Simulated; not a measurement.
# One crystal, many levels of theory: InAgTe2 (I-42d), part 2 of 2

Aim: the gap of InAgTe2 (I-42d) at several levels of theory on one structure, with the time that each takes.

Density functionals, hybrids and G0W0, plane waves, PAW. Known limits of the many-body steps: finite bands, screening cutoff and k mesh; no spin-orbit coupling in G0W0; band order with spin-orbit coupling not checked; d shells not analysed; large ε∞ on the G0W0 mesh.

So far. Step 6 (PBE0 on the 4×4×4 mesh): Over mesh and listed points the gap is 1.553 eV, direct, at k = Γ. PBE0 against HSE06: 1.553 − 0.976 = +0.577 eV, with the same mesh, files and cutoff, and both edges at the same k points. Step 7 (G0W0@PBE, 4×4×4 mesh, 993 empty bands, screening to 140 …): Over 8 of 13 irreducible mesh points the G0W0 gap is 0.563 eV, direct, at k = Γ. The PBE gap of this run on the mesh is 0.167 eV.

In doubt: masses and optical values from hybrid runs of this build are listed as unsure (steps 8, 9), which bears on the screening that GW takes from such a start; one-shot GW on d or f shells is unsure (steps 7, 8, 9), so the values of those runs are not to be relied on; the program warns that the response may not be converged on this k-mesh (in some of the runs), which bears on dielectric and field responses.

### 8. G0W0@HSE06, 4×4×4 mesh, 461 empty bands, screening to 84 eV

This step: G0W0 on HSE06, plane waves, PAW.

Input file input.yaml:

```yaml
crystal:
  lattice:
    - [-3.2336, 3.2336, 6.31655]
    - [3.2336, -3.2336, 6.31655]
    - [3.2336, 3.2336, -6.31655]
  atoms:
    - { symbol: In, position: [0.5, 0.5, 0.0] }
    - { symbol: In, position: [0.25, 0.75, 0.5] }
    - { symbol: Ag, position: [0.0, 0.0, 0.0] }
    - { symbol: Ag, position: [0.75, 0.25, 0.5] }
    - { symbol: Te, position: [0.375, 0.3681084196, 0.4931084196] }
    - { symbol: Te, position: [0.6318915804, 0.125, 1.0068915804] }
    - { symbol: Te, position: [0.875, 0.8818915804, 0.5068915804] }
    - { symbol: Te, position: [0.1181084196, 0.625, -0.0068915804] }
kpoints:
  mp_grid: { grid: [4, 4, 4] }
hamiltonian:
  xc: hse06
scf:
  occupations: { method: fixed }
gw:
  n_empty_bands: 461
  ecut_chi: 84
  qp_bands: [v2, c2]
  qp_kpoints: band_edges
  screening: { model: contour_deformation }
```

Command:

```console
$ dft run input.yaml --threads 24 --pin off --max-ram 82944MiB --backend cuda --events-out ev --progress --plain --runs-dir out --devices 1 --max-vram 78GiB
```

Numbers of over 12 decimals in the logs are rounded to 6 here.

The program printed:

```text
GPUs: using 1 of 1 available (devices: 1).
[...]
Crystal: 8 atoms, lattice volume = 264.188 Å³
Basis set: ecut = 420 eV, 5149 PW (Γ)
Bands: 77, of which v1, the nominal top of the filled ones, is band 64 counted from 1 (63 counted from 0)
Symmetry: 8 space group operations
[...]
k-points: 13 of 64 (time reversal used)
[...]
1    64      7.0006   -19.0393     1.5883   -17.4406  0.7745     6.9903     6.9903  root
     1    65      9.4649   -10.6187    -3.2659   -14.0671  0.7839     9.6483     9.6474  root
     1    66      9.9192    -9.3104    -3.4189   -12.8566  0.7846    10.0470    10.0466  root
[...]
12    63      6.1439   -18.3925     1.9606   -16.3786  0.7633     6.0906     6.0907  root
    12    64      6.1439   -18.3925     1.9606   -16.3786  0.7633     6.0906     6.0907  root
    12    65      9.5362   -10.0137    -3.2268   -13.3905  0.7857     9.6867     9.6862  root
    12    66      9.5362   -10.0137    -3.2268   -13.3905  0.7857     9.6867     9.6862  root
```

It took 59 s on 1 × NVIDIA GB200 (shared by 2 runs) with 24 threads of Arm Neoverse V2, shared host; peak memory 3.4 GiB; 3.3 min of CPU time.

This step gave:

```
bands summed                                    : 525
RPA ε∞ on this mesh (eigenvalues)               : 8.556, 8.556, 8.972
plane waves in the screening matrix             : 445
G0W0 gap over the corrected points              : 1.096 eV
k of the valence top                            : 0, 0, 0
k of the conduction bottom                      : 0, 0, 0
starting gap on the mesh                        : 0.9761 eV
Z at the valence top                            : 0.7763
Z at the conduction bottom                      : 0.7969
least direct G0W0 gap over the corrected points : 1.096 eV
```

Over 7 of 13 irreducible mesh points the G0W0 gap is 1.096 eV, direct, at k = Γ. The HSE06 gap of this run on the mesh is 0.976 eV. The two states that bound the G0W0 gap lie that far apart at the start, so the correction of the gap is 1.096 − 0.976 = +0.120 eV. G0W0@HSE06 against G0W0@PBE with 525 bands (a further run, in the table below): 1.096 − 0.596 = +0.500 eV, with the same mesh, files and cutoffs, and both edges at the same k points.

### 9. G0W0@PBE0, 4×4×4 mesh, 461 empty bands, screening to 84 eV

This step: G0W0 on PBE0, plane waves, PAW.

Changes to input.yaml since step 8:

```diff
@@ -17,3 +17,3 @@
 hamiltonian:
-  xc: hse06
+  xc: pbe0
 scf:
```

The program printed:

```text
GPUs: using 1 of 1 available (devices: 1).
[...]
Crystal: 8 atoms, lattice volume = 264.188 Å³
Basis set: ecut = 420 eV, 5149 PW (Γ)
Bands: 77, of which v1, the nominal top of the filled ones, is band 64 counted from 1 (63 counted from 0)
Symmetry: 8 space group operations
[...]
k-points: 13 of 64 (time reversal used)
[...]
1    64      6.6741   -19.0313     1.5036   -17.7411  0.7968     6.8869     6.8875  root
     1    65      9.7791   -10.5381    -3.2012   -13.7046  0.8064     9.7444     9.7444  root
     1    66     10.2524    -9.2277    -3.3168   -12.4421  0.8072    10.1501    10.1500  root
[...]
12    63      5.7847   -18.3816     1.8498   -16.7144  0.7874     5.9668     5.9674  root
    12    64      5.7847   -18.3816     1.8498   -16.7144  0.7874     5.9668     5.9674  root
    12    65      9.8649    -9.9309    -3.1387   -12.9887  0.8078     9.7840     9.7839  root
    12    66      9.8649    -9.9309    -3.1387   -12.9887  0.8078     9.7840     9.7839  root
```

Wall time 56 s (1 × NVIDIA GB200 (shared by 2 runs) with 24 threads); peak memory 3.4 GiB.

Numbers from this step:

```yaml
bands_summed: 525
rpa_eps_infinity_on_this_mesh_eigenvalues: 6.814, 6.814, 6.885
plane_waves_in_the_screening_matrix: 445
g0w0_gap_over_the_corrected_points: 1.281 eV
k_of_the_valence_top: 0, 0, 0
k_of_the_conduction_bottom: 0, 0, 0
starting_gap_on_the_mesh: 1.553 eV
z_at_the_valence_top: 0.7986
z_at_the_conduction_bottom: 0.8179
least_direct_g0w0_gap_over_the_corrected_points: 1.281 eV
```

Over 7 of 13 irreducible mesh points the G0W0 gap is 1.281 eV, direct, at k = Γ. The PBE0 gap of this run on the mesh is 1.553 eV. The two states that bound the G0W0 gap lie that far apart at the start, so the correction of the gap is 1.281 − 1.553 = −0.272 eV. G0W0@PBE0 against G0W0@HSE06 with 525 bands: 1.281 − 1.096 = +0.185 eV, with the same mesh, files and cutoffs, and both edges at the same k points. The program's warnings for this run: coarse exchange mesh.

### 10. The ladder

Each gap is the least one over the points named; times are wall times on shared hosts, not benchmarks. A G0W0 time includes the run's own self-consistent start. Runs with listed points see these and the mesh alone, so an edge that moves elsewhere is missed. Rows marked * are further runs, not shown as steps, whose inputs differ from the G0W0 step on the same start in the columns given; solver thresholds can differ too. Rows marked ? have an edge level that the program doubts.

| level | mesh | files, cutoff | bands summed, screening | points | gap (eV) | valence top | conduction bottom | least direct gap (eV) | time |
| --- | --- | --- | --- | --- | --- | --- | --- | --- | --- |
| LDA | 6×6×6 | soft_2 PAW, 420 eV | - | mesh and listed points | 0.041 | Γ | Γ | 0.041 | 1.7 s |
| PBE | 6×6×6 | soft_2 PAW, 420 eV | - | mesh and path | 0.168 | Γ | Γ | 0.168 | 1.8 s |
| PBE+SOC | 6×6×6 | soft_2 PAW, 420 eV | - | mesh and listed points | 0.018 | Γ | Γ | 0.018 | 3.3 s |
| HSE06 | 4×4×4 | soft_2 PAW, 420 eV | - | mesh and listed points | 0.976 | Γ | Γ | 0.976 | 14 s |
| PBE0 | 4×4×4 | soft_2 PAW, 420 eV | - | mesh and listed points | 1.553 | Γ | Γ | 1.553 | 13 s |
| G0W0@PBE*? | 4×4×4 | soft_2 PAW, 420 eV | 227, 42 eV | 8 of 13 irreducible mesh points | 0.609 | Γ | Γ | 0.609 | 8.9 s |
| G0W0@PBE* | 4×4×4 | soft_2 PAW, 420 eV | 525, 84 eV | 8 of 13 irreducible mesh points | 0.596 | Γ | Γ | 0.596 | 23 s |
| G0W0@PBE | 4×4×4 | soft_2 PAW, 420 eV | 1057, 140 eV | 8 of 13 irreducible mesh points | 0.563 | Γ | Γ | 0.563 | 86 s |
| G0W0@PBE* | 2×2×2 | soft_2 PAW, 420 eV | 525, 84 eV | all 4 irreducible mesh points | 0.551 | Γ | Γ | 0.551 | 3.6 s |
| G0W0@HSE06 | 4×4×4 | soft_2 PAW, 420 eV | 525, 84 eV | 7 of 13 irreducible mesh points | 1.096 | Γ | Γ | 1.096 | 59 s |
| G0W0@PBE0 | 4×4×4 | soft_2 PAW, 420 eV | 525, 84 eV | 7 of 13 irreducible mesh points | 1.281 | Γ | Γ | 1.281 | 56 s |

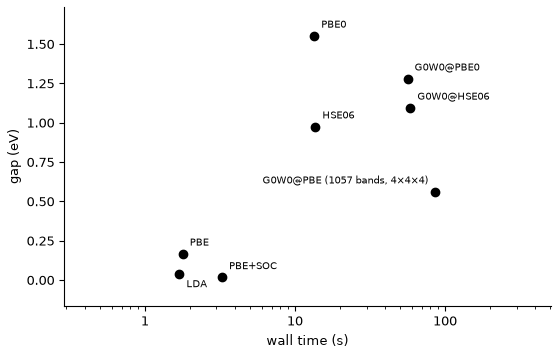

Gap against wall time for the runs shown as steps.

### 11. Results

| Quantity | Value |
| --- | --- |
| LDA, over mesh and listed points | 0.041 eV |
| PBE, over mesh and path | 0.168 eV |
| PBE+SOC, over mesh and listed points | 0.018 eV |
| HSE06, over mesh and listed points | 0.976 eV |
| PBE0, over mesh and listed points | 1.553 eV |
| G0W0@PBE (1057 bands, 4×4×4), over 8 of 13 irreducible mesh points | 0.563 eV |
| G0W0@HSE06, over 7 of 13 irreducible mesh points | 1.096 eV |
| G0W0@PBE0, over 7 of 13 irreducible mesh points | 1.281 eV |
| known limits | finite bands, screening cutoff and k mesh; no spin-orbit coupling in G0W0; band order with spin-orbit coupling not checked; d shells not analysed; large ε∞ on the G0W0 mesh |

The rows run from 0.018 eV (PBE+SOC) to 1.553 eV (PBE0). They differ in mesh, bands and screening cutoff of G0W0 and the points over which the gap was sought as well as in level, so only pairs that share these are like for like. PBE+SOC against PBE: 0.018 − 0.168 = −0.150 eV, with the same mesh, set of files (read in its fully relativistic form for the spin-orbit run) and cutoff, and both edges at the same k points. The spin-orbit run sees mesh and listed points alone, so its gap is an upper bound: the coupling can move an edge off these points, the more so as this crystal has no centre of inversion, and the change over the zone, its sign included where it is small, is not known. The order of the bands was not checked, so with a gap cut this far they may have crossed. PBE0 against HSE06: 1.553 − 0.976 = +0.577 eV, with the same mesh, files and cutoff, and both edges at the same k points. G0W0@HSE06 against G0W0@PBE with 525 bands: 1.096 − 0.596 = +0.500 eV, with the same mesh, files and cutoffs, and both edges at the same k points. G0W0@PBE0 against G0W0@HSE06 with 525 bands: 1.281 − 1.096 = +0.185 eV, with the same mesh, files and cutoffs, and both edges at the same k points. G0W0@PBE (1057 bands, 4×4×4) moves the gap of its own start on the mesh by 0.563 − 0.167 = +0.396 eV, between the same two levels. Both edges that PBE shows over mesh and path lie at k points where levels were corrected. Levels at other points were not corrected, so a lower G0W0 gap elsewhere in the zone is not ruled out. G0W0@HSE06 moves the gap of its own start on the mesh by 1.096 − 0.976 = +0.120 eV, between the same two levels. Both edges that HSE06 shows over mesh and listed points lie at k points where levels were corrected. Levels at other points were not corrected, so a lower G0W0 gap elsewhere in the zone is not ruled out. G0W0@PBE0 moves the gap of its own start on the mesh by 1.281 − 1.553 = −0.272 eV, between the same two levels. Both edges that PBE0 shows over mesh and listed points lie at k points where levels were corrected. Levels at other points were not corrected, so a lower G0W0 gap elsewhere in the zone is not ruled out. What spin-orbit coupling does to the G0W0 levels was not computed, so no sum with the G0W0 gap is formed. For G0W0@PBE: from 227 bands and 42 eV to 1057 bands and 140 eV the gap moves by 0.563 − 0.609 = −0.046 eV (rung by rung 0.609, 0.596, 0.563 eV); bands and screening cutoff rise together, so their parts are not told apart. An edge row is in doubt in the run with 227 bands, so no limit is drawn and it is not known. The other G0W0 rows are shown at one basis each (525 bands), so their distance from the limit is not known here. With the 2×2×2 mesh in place of the 4×4×4 mesh and all else as in the G0W0@PBE row with 525 bands, the gap differs by 0.551 − 0.596 = −0.045 eV, and that of the start by 0.155 − 0.167 = −0.012 eV. For G0W0@PBE0: the program's warnings for this run: coarse exchange mesh. The G0W0 runs are scalar-relativistic. With heavy atoms and a narrow start gap, spin-orbit coupling can change the order of the bands at the edges; the order was not checked, and the scalar-relativistic G0W0 gap may be a model value. One-shot GW is known to converge slowly in bands for compounds with shallow d shells. The cell holds Ag and In; the filling of the d shell and its place against the gap were not analysed here. The largest eigenvalue of the RPA ε∞ is large: 298 in G0W0@PBE (4×4×4, 1057 bands), 299 in G0W0@PBE (4×4×4, 227 bands), 298 in G0W0@PBE (4×4×4, 525 bands) and 2525 in G0W0@PBE (2×2×2, 525 bands). A perturbation-theory run of this series on PBE, not shown as a step (6×6×6 (response on 1200 points) mesh, soft_2 PAW), gives 11.9 and 12.2 (stated error 12.0), so a mesh with so large a value overstates the long-range screening, which bears on the G0W0 gap by an amount not known here. G0W0@PBE runs of this series with other atomic data on the same mesh, not shown as steps, give 0.598 eV (hard PAW, 710 eV, 533 bands, screening to 84 eV; the table's row with the same empty bands and screening cutoff has 0.596 eV); where bands and cutoffs differ too, the part of the files is not isolated. Failed or unusable runs of this series, left out of the table: DDH-PBE0 (4×4×4 mesh, soft_2 PAW files) was refused by the program for memory.

[Paths, hosts, dates, memory and timing lines, banners, echoed tables and standing remarks are left out of the program output.]

[Logs are printed without paths, hosts, clocks, repeated set-up lines and the standing remarks that a program may print on its own settings, such as how far it seeks lower states.]

[Runs of the session that timed out or met a known fault of the program may be left out.]

[Cells called generated may have been cut or substituted from an entry of the Crystallography Open Database or the Materials Project.]

[Hosts, paths, dates, database ids (printed as entryN), source tags and the programs' standing remarks are cut or masked in the printed files.]

[Where an RPA ε∞ is given, it is that of the G0W0 mesh and is not shown converged in it. Names of k-points follow the symmetry that the program found, which can be lower than the space group named. Band edges on a path are those of the sampled points; other points can move an edge, and change direct to indirect where valleys lie close.]

[Hybrid gaps are those of their k-mesh and are not shown converged in it.]
